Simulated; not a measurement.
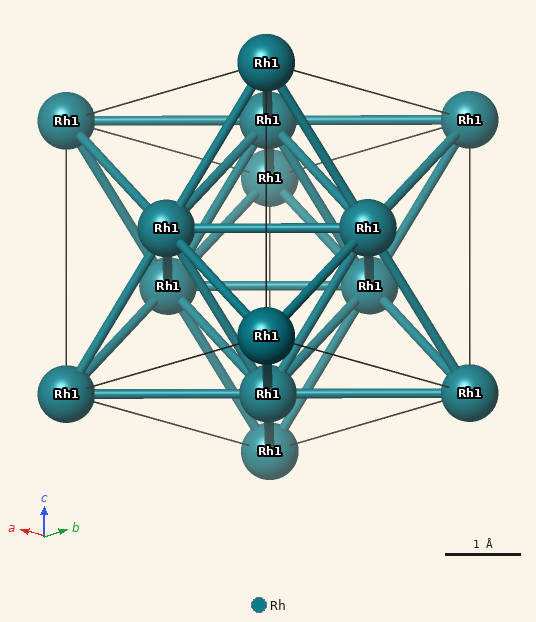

*The input geometry (ball-and-stick view of the cell 4 times as large as that of the calculation, set on its symmetry axes, seen at an oblique angle; atoms are numbered from 1 in the order of the input).*

Near neighbours in the crystal (not all of them lie inside the picture): Rh has 12 Rh at 2.71 Å.

## Rh: geometry relaxation

Rh (Fm-3m, 1 atom in the cell), computed with DFT PBE, scalar-relativistic, plane waves, PAW, no spin polarisation.

The structure derives from an entry of the Crystallography Open Database. It belongs to a series of runs on one base structure; here: cell and atoms relaxed tightly for response. Figures and captions count atoms from 1; the log counts them from 0 in places.

## The input
```yaml
crystal:
  lattice:
    - [0.0, 1.914989029, 1.914989029]
    - [1.914989029, 0.0, 1.914989029]
    - [1.914989029, 1.914989029, 0.0]
  atoms:
    - { symbol: Rh, position: [0.0, 0.0, 0.0] }
basis:
  ecutwfc: 420
kpoints:
  mp_grid: { grid: [20, 20, 20] }
hamiltonian:
  xc: pbe
scf:
  occupations: { method: fermi_dirac, width: 0.15 }
output:
  forces: true
  stress: true
  eigenvalues: true
relax:
  adjacent_minimum: "off"
  f_tol: 0.001
  max_steps: 60
  cell: { stress_tol: 0.01 }
```

Launched with:
```bash
dft run input.yaml --threads 1 --pin off --max-ram 3072MiB --backend cpu --events-out ev --progress --plain --runs-dir out
```

## What the program printed
```
Engine: dft, x86_64-unknown-linux-gnu
Pseudopotentials: kind: paw
Pseudopotential: Rh, paw, valence charge 17, recommended cutoff 420 eV (normal), Rh.paw
Functional definition: PBE
  parameter kappa = 0.804
  parameter beta = 0.06672455060314922
  exchange = pbe_x(kappa = kappa, mu = beta*pi^2/3)
  correlation = pbe_c(beta = beta)
Crystal: 1 atoms, lattice volume = 14.045 Å³
Basis set: ecut = 420 eV, 283 PW (Γ), exchange–correlation on 40×40×40 points (8 copies of the dense FFT grid, shifted against one another)
Bands: 13, of which v1, the nominal top of the filled ones, is band 9 counted from 1 (8 counted from 0)
Symmetry: 48 space group operations
Space group: Fm-3m (ITA 225), of the structure as read, at distance tolerance 2.4e-5 Å
k-points: 256 of 8000
Non-local potential: Rh, projectors of the file, l = 0: 3, l = 1: 2, l = 2: 2, l = 3: 1
PAW form: soft (Blöchl's): semilocal exchange-correlation on the pseudo side does not see the compensation charge
PAW one-centre angular grid: Rh, 590 points (default); XC on 64 Gauss nodes
Initial density: superposition of atomic densities (neutral atoms: chi_scale 0, normalization atom), corrected by the library's trained network
Initial wavefunctions: pseudopotential atomic-orbital guess
Functional: x = pbe(κ = 0.804, μ = 0.2195149727645171), c = pbe(β = 0.06672455060314922)
SCF iter   1: F=—  HF=-6402.940505 eV  |F-HF|=—  |Δ(HF+E_count)|=         —  Δρ=3.43e-3  dr2=6.30e-4  ethr=1.77e-3  ⟨swp⟩=4.8  Hψ=18043  notcnv=0
preconditioner: auto → none  [metal: Δε(μ)=0.010 eV  Ē_g=13.738 eV  σ=0.150 eV  W_gap=0.02  n_scr=0 (ndim 8)  ℏωp=29.7 eV  f_vac=0.000  D(μ)=1.41/eV (n_scr^D=14)]
SCF iter   2: F=—  HF=-6402.940547 eV  |F-HF|=—  |Δ(HF+E_count)|=   4.21e-5  Δρ=1.67e-3  dr2=1.09e-4  ethr=3.71e-6  ⟨swp⟩=2.3  Hψ=7030  notcnv=0
SCF iter   3: F=—  HF=-6402.940545 eV  |F-HF|=—  |Δ(HF+E_count)|=   2.80e-6  Δρ=8.68e-4  dr2=1.90e-5  ethr=6.39e-7  ⟨swp⟩=2.6  Hψ=5190  notcnv=0
SCF iter   4: F=—  HF=-6402.940554 eV  |F-HF|=—  |Δ(HF+E_count)|=   9.47e-6  Δρ=2.84e-4  dr2=2.28e-6  ethr=1.12e-7  ⟨swp⟩=2.4  Hψ=4682  notcnv=0
iter 5 did not close the SCF: its close was put off for the readings that it lacked (scf_convergence_deferred on its scf_iter line)
SCF iter   5: F=-6402.940556 eV  HF=-6402.940556 eV  |F-HF|=3.48e-8  |Δ(HF+E_count)|=   1.68e-6  Δρ=4.66e-5  dr2=7.63e-8  ethr=1.34e-8  ⟨swp⟩=2.2  Hψ=4724  notcnv=0
SCF iter   6: F=-6402.940556 eV  HF=-6402.940556 eV  |F-HF|=1.62e-10  |Δ(HF+E_count)|=   5.50e-8  Δρ=4.01e-6  dr2=5.47e-10  ethr=4.49e-10  ⟨swp⟩=2.2  Hψ=12091  notcnv=0
SCF 1 converged in 6 iterations: F = -6402.940556 eV  dr2 = 5.47e-10
  greatest PAW one-centre occupation: 1.000 electrons in one spin orbital (limit 2), on the Rh atom at site 0 (counted from 0), in its partial waves of l = 0
relax step   1: F+E_penalty+E_count = -6402.94055575 eV  Δ(F+E_penalty+E_count) = +0.000e0 eV  max|allowed force component| = 0.000e0 eV/Å  Δτ_max = 0.0000 Å  P = +1.007 GPa  Ω = 14.045 Å³  (6 SCF iters, dr2 threshold 1.00e-7 eV, accepted)
Crystal: 1 atoms, lattice volume = 14.147 Å³
Initial density: handed on by an earlier stage of this run
Initial wavefunctions: those handed on with the density
iter 1 solved again at ethr=3.77e-7 eV; its pass at ethr=3.10e-3 eV (dr2=6.41e-5 eV) is discarded
SCF iter   1: F=—  HF=-6402.940561 eV  |F-HF|=—  |Δ(HF+E_count)|=         —  Δρ=7.41e-4  dr2=7.05e-5  ethr=3.77e-7  ⟨swp⟩=2.0  Hψ=21423  notcnv=0
preconditioner: auto → none  [metal: Δε(μ)=0.008 eV  Ē_g=13.657 eV  σ=0.150 eV  W_gap=0.01  n_scr=0 (ndim 8)  ℏωp=29.6 eV  f_vac=0.000  D(μ)=1.43/eV (n_scr^D=14)]
SCF iter   2: F=—  HF=-6402.940547 eV  |F-HF|=—  |Δ(HF+E_count)|=   1.47e-5  Δρ=3.65e-4  dr2=8.72e-6  ethr=3.77e-7  ⟨swp⟩=2.3  Hψ=5002  notcnv=0
SCF iter   3: F=—  HF=-6402.940545 eV  |F-HF|=—  |Δ(HF+E_count)|=   1.85e-6  Δρ=1.47e-4  dr2=9.95e-7  ethr=5.13e-8  ⟨swp⟩=2.7  Hψ=5222  notcnv=0
SCF iter   4: F=-6402.940545 eV  HF=-6402.940545 eV  |F-HF|=4.73e-9  |Δ(HF+E_count)|=   2.57e-7  Δρ=1.28e-5  dr2=5.37e-9  ethr=5.88e-10  ⟨swp⟩=3.0  Hψ=11935  notcnv=0
SCF 2 converged in 4 iterations: F = -6402.940545 eV  dr2 = 5.37e-9
relax step   2: F+E_penalty+E_count = -6402.94054496 eV  Δ(F+E_penalty+E_count) = +1.079e-5 eV  max|allowed force component| = 0.000e0 eV/Å  Δτ_max = 0.0000 Å  P = -0.810 GPa  Ω = 14.147 Å³  energy of the carried Pulay correction = -6.917e-5 eV  (4 SCF iters, dr2 threshold 1.00e-7 eV, accepted)
Crystal: 1 atoms, lattice volume = 14.102 Å³
iter 1 solved again at ethr=7.80e-8 eV; its pass at ethr=3.10e-3 eV (dr2=1.33e-5 eV) is discarded
SCF iter   1: F=—  HF=-6402.940696 eV  |F-HF|=—  |Δ(HF+E_count)|=         —  Δρ=3.27e-4  dr2=1.39e-5  ethr=7.80e-8  ⟨swp⟩=2.0  Hψ=21263  notcnv=0
preconditioner: auto → none  [metal: Δε(μ)=0.010 eV  Ē_g=13.690 eV  σ=0.150 eV  W_gap=0.02  n_scr=0 (ndim 8)  ℏωp=29.7 eV  f_vac=0.000  D(μ)=1.42/eV (n_scr^D=14)]
SCF iter   2: F=—  HF=-6402.940693 eV  |F-HF|=—  |Δ(HF+E_count)|=   3.43e-6  Δρ=1.59e-4  dr2=1.69e-6  ethr=7.80e-8  ⟨swp⟩=2.3  Hψ=4992  notcnv=0
SCF iter   3: F=—  HF=-6402.940693 eV  |F-HF|=—  |Δ(HF+E_count)|=   3.87e-7  Δρ=6.24e-5  dr2=1.79e-7  ethr=9.92e-9  ⟨swp⟩=2.7  Hψ=5254  notcnv=0
SCF iter   4: F=-6402.940693 eV  HF=-6402.940693 eV  |F-HF|=7.28e-10  |Δ(HF+E_count)|=   3.65e-8  Δρ=5.14e-6  dr2=8.55e-10  ethr=5.88e-10  ⟨swp⟩=3.4  Hψ=9010  notcnv=0
SCF 3 converged in 4 iterations: F = -6402.940693 eV  dr2 = 8.55e-10
relax step   3: F+E_penalty+E_count = -6402.94069268 eV  Δ(F+E_penalty+E_count) = -1.477e-4 eV  max|allowed force component| = 0.000e0 eV/Å  Δτ_max = 0.0000 Å  P = -0.007 GPa  Ω = 14.102 Å³  energy of the carried Pulay correction = -3.827e-5 eV  (4 SCF iters, dr2 threshold 1.00e-7 eV, accepted)
Initial wavefunctions: pseudopotential atomic-orbital guess (no wavefunctions were taken with the density)
iter 1 solved again at ethr=1.59e-8 eV; its pass at ethr=3.10e-3 eV (dr2=2.70e-6 eV) is discarded
SCF iter   1: F=—  HF=-6402.940670 eV  |F-HF|=—  |Δ(HF+E_count)|=         —  Δρ=4.21e-4  dr2=5.17e-7  ethr=1.59e-8  ⟨swp⟩=3.0  Hψ=27404  notcnv=0
SCF iter   2: F=—  HF=-6402.940712 eV  |F-HF|=—  |Δ(HF+E_count)|=   4.29e-5  Δρ=2.11e-4  dr2=1.30e-7  ethr=3.04e-9  ⟨swp⟩=1.0  Hψ=3328  notcnv=0
SCF iter   3: F=—  HF=-6402.940727 eV  |F-HF|=—  |Δ(HF+E_count)|=   1.42e-5  Δρ=5.79e-6  dr2=4.07e-9  ethr=7.62e-10  ⟨swp⟩=1.0  Hψ=3328  notcnv=0
SCF iter   4: F=—  HF=-6402.940727 eV  |F-HF|=—  |Δ(HF+E_count)|=   1.14e-9  Δρ=4.67e-7  dr2=7.25e-12  ethr=2.39e-11  ⟨swp⟩=2.4  Hψ=4931  notcnv=0
SCF iter   5: F=—  HF=-6402.940727 eV  |F-HF|=—  |Δ(HF+E_count)|=  1.00e-11  Δρ=1.56e-7  dr2=1.11e-12  ethr=1.00e-12  ⟨swp⟩=5.0  Hψ=12334  notcnv=0
SCF iter   6: F=-6402.940727 eV  HF=-6402.940727 eV  |F-HF|=2.73e-12  |Δ(HF+E_count)|=  9.09e-13  Δρ=1.55e-8  dr2=1.77e-14  ethr=1.00e-12  ⟨swp⟩=4.0  Hψ=11117  notcnv=0
SCF 4 converged in 6 iterations: F = -6402.940727 eV  dr2 = 1.77e-14
relax step   4: F+E_penalty+E_count = -6402.94072654 eV  Δ(F+E_penalty+E_count) = -3.386e-5 eV  max|allowed force component| = 0.000e0 eV/Å  Δτ_max = 0.0000 Å  P = -0.007 GPa  Ω = 14.102 Å³  stress off target by 7.38e-3 GPa  SCF on the basis re-selected at this cell (its energy is not comparable with the rows above)  (6 SCF iters)
```

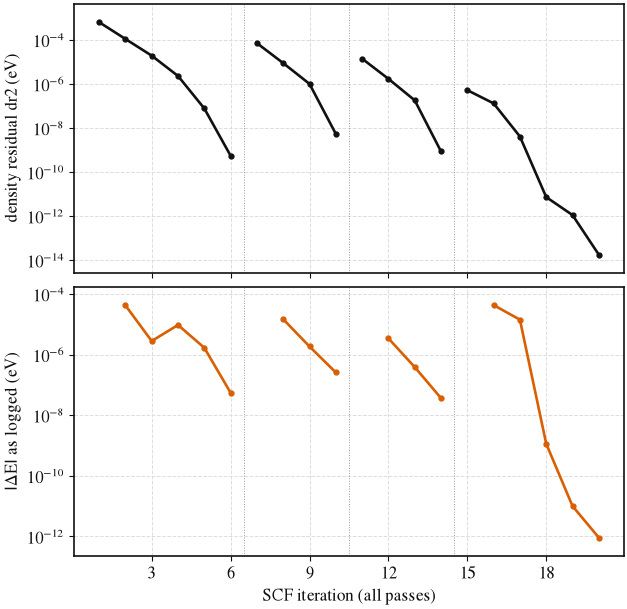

*Convergence of the self-consistent field: density residual dr2 and size of the energy change against the SCF iteration. The dotted lines part the SCF passes of the relaxation: geometry steps, rejected trials and re-solves on a re-selected basis.*

The passes take 6, 4, 4 and 6 iterations.

```
basis re-selected at this cell: Δ(F+E_penalty+E_count) = -3.386e-5 eV, ΔP = -0.001 GPa vs the last step (what re-selecting the basis moved, of the pressure what is left beyond the Pulay correction that the steps carried, after the strain that the cell walked since its last selection, with what the two solves' SCF thresholds leave and, on support functions, any second-order correction that the steps lacked; it is no measure of the basis error at this ecutwfc). This SCF's stress stands 7.38e-3 GPa from its target on what of the cell is left free (relax.cell.stress_tol is 1.00e-2 GPa) and its largest allowed force component is 0.00e0 eV/Å (relax.f_tol is 1.00e-3 eV/Å): within both
SCF converged after 6 iterations
Free energy (F): -6402.940727 eV
Harris-Foulkes:  -6402.940727 eV  (|F-HF|=2.73e-12)
Internal energy: -6402.834110 eV  (E = F + TS)
E sigma→0 (E₀):  -6402.887418 eV
Entropy (-TS):   -0.106617 eV (-106.617 meV/atom)
Fermi energy:    21.660685 eV
--- Per-component energies (eV) ---
  E_band       = -95.636805
  E_kinetic    = 572.750963
  E_local      = -1594.513760  (includes V_loc(G=0)·N_el)
  E_nonlocal   = 354.636463
  E_hartree    = 560.427775
  E_xc         = -221.707883
  E_vxc        = -278.308698  (∫ρ·V_xc dr)
  E_paw        = -3586.888622  (= ΣΔE_a)
  E_vpaw       = -271.058171  (= ΣTr[D̂ρ^β])
  E_aug_tail   = 0.000842  (compensation charges beyond the density's cutoff)
  E_ewald      = -2487.539888
  E_smearing   = -0.106617  (= −TS)
  E_closure    = -0.000000  (closes the sum)
  Σ components = -6402.940727   (vs F -6402.940727, Δ=0.00e0)
--- Forces (eV/Å), atoms counted from 1 ---
  atom   1  Rh    -0.00000000     0.00000000    -0.00000000
  max |Σ_I F_I| component: 5.75e-32 eV/Å
--- Stress (GPa, compression-positive) ---
       -0.007382      -0.000000      -0.000000
       -0.000000      -0.007382      -0.000000
       -0.000000      -0.000000      -0.007382
  P = ⅓ Tr σ = -0.0074 GPa (-0.074 kbar)
--- Band table (eV; the first three rows and the last of 256) ---
  k-point 0: bands = ["-57.1187", "-24.6192", "-24.6192", "-24.6192", "13.8955", "18.7190", "18.7190", "18.7190", "20.7223", "20.7223", "37.4995", "42.6983", "42.6983"]
  k-point 1: bands = ["-57.1162", "-24.6362", "-24.6215", "-24.6215", "13.9943", "18.6758", "18.7576", "18.7576", "20.7009", "20.7009", "37.6379", "42.1555", "42.8380"]
  k-point 2: bands = ["-57.1091", "-24.6853", "-24.6282", "-24.6282", "14.2807", "18.5632", "18.8615", "18.8615", "20.6513", "20.6513", "38.0156", "40.9558", "43.2476"]
  k-point 255: bands = ["-56.9840", "-25.0618", "-25.0618", "-24.8735", "16.8480", "18.0188", "18.0188", "20.5272", "22.6303", "31.1140", "31.1140", "32.6692", "34.0827"]
--- Relaxed structure (3 steps of the walk, 3 accepted, 1 SCFs on fresh bases) ---
  F+E_penalty+E_count = -6402.94072654 eV   max|allowed force component| = 0.000e0 eV/Å   (the final SCF, on the basis selected at the relaxed cell)
  cell:  # Å, volume = 14.1016 Å³
    - [-1.0190744065791179e-34, 1.9175463627084972, 1.9175463627084972]
    - [1.9175463627084972, 1.6559959106910668e-34, 1.9175463627084972]
    - [1.9175463627084972, 1.9175463627084972, 6.369215041119488e-35]
  atoms:
    - { symbol: Rh, position: [0.0, 0.0, 0.0] }
```

## Trajectory as extended XYZ (Å, eV, eV/Å), 4 frames, from step=1 to step=4
```
1
Lattice="0.0000 1.9150 1.9150 1.9150 0.0000 1.9150 1.9150 1.9150 0.0000" Properties=species:S:1:pos:R:3:forces:R:3 step=1 energy=-6402.94056 pressure_GPa=1.01
Rh    0.0000    0.0000    0.0000    0.0000   0.0000   0.0000
1
Lattice="0.0000 1.9196 1.9196 1.9196 0.0000 1.9196 1.9196 1.9196 0.0000" Properties=species:S:1:pos:R:3:forces:R:3 step=2 energy=-6402.94055 pressure_GPa=-0.81
Rh    0.0000    0.0000    0.0000    0.0000   0.0000   0.0000
1
Lattice="0.0000 1.9175 1.9175 1.9175 0.0000 1.9175 1.9175 1.9175 0.0000" Properties=species:S:1:pos:R:3:forces:R:3 step=3 energy=-6402.94069 pressure_GPa=-0.01
Rh    0.0000    0.0000    0.0000    0.0000   0.0000   0.0000
1
Lattice="0.0000 1.9175 1.9175 1.9175 0.0000 1.9175 1.9175 1.9175 0.0000" Properties=species:S:1:pos:R:3:forces:R:3 step=4 energy=-6402.94073 pressure_GPa=-0.01
Rh    0.0000    0.0000    0.0000    0.0000   0.0000   0.0000
```

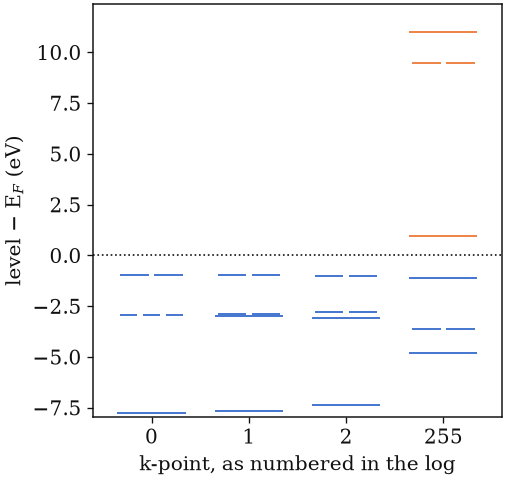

*Kohn–Sham levels near the Fermi level (dotted) at the few k-points that the log prints; levels within 0.02 eV of each other stand side by side.*

The system is metallic on the full mesh.

## Results in brief

- outcome: converged
- space group (tolerance 0.01 Å): Fm-3m (225)
- electrons treated: 17
- free energy: −6402.9407 eV
- Fermi energy: 21.661 eV
- gap on the k-point mesh: none (metallic)
- pressure: −0.01 GPa
- final volume: 14.10 Å³
- largest force (length of the vector) at the end: under 0.001 eV/Å
- final cell: a = 2.712 Å, b = 2.712 Å, c = 2.712 Å, α = 60.00°, β = 60.00°, γ = 60.00°
- hardware: 1 thread of Intel Xeon (Granite Rapids), 32 GiB of memory available, shared host
- wall time: 6.3 s
- peak memory: 0.4 GiB

## Notes

Results for this metal are sensitive to the k-point mesh.
